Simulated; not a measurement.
# Ca on the Sn site in SnO₂: how the atoms around it move

Ca on the Sn site in SnO₂, a crystal with space group P4₂/mnm: charge state −1, in a supercell of 72 atoms whose total spin moment was set to 1 μB. The atoms were relaxed with r²SCAN.

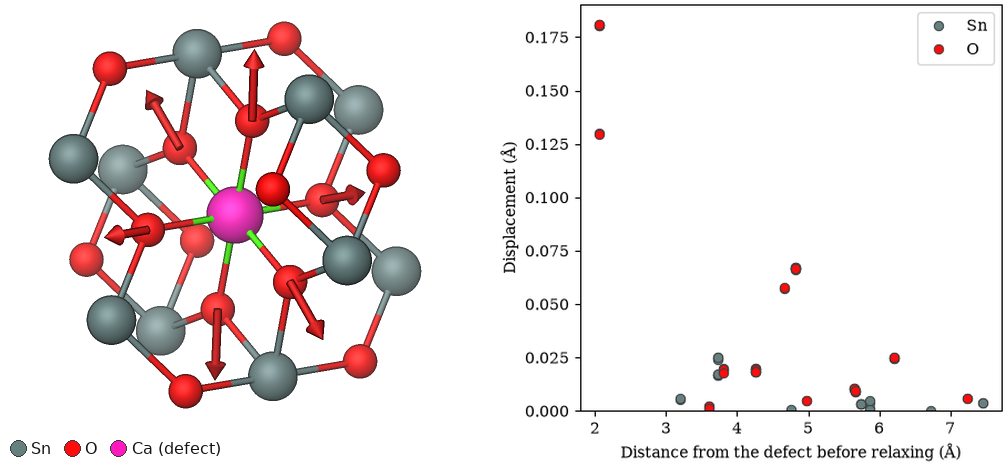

Left: the surroundings of the defect before relaxing, with arrows 8 times as long as the displacements. Right: how far each other atom moves.

The nearest neighbours of the Ca atom are six O. Their distance from it grows from 2.06 to 2.22 Å on average. The largest displacement of another atom is 0.18 Å; beyond 4.8 Å, half the shortest distance between a defect and its periodic image, no atom moves by more than 0.07 Å.

Measured cost: 4.7 min on 8 threads of Arm Neoverse V1, shared host (relaxation of atoms, r2SCAN, spin-polarised, CaSn23O48, 72 atoms, charge -1, k-mesh 1×1×1, cutoff 500 eV).
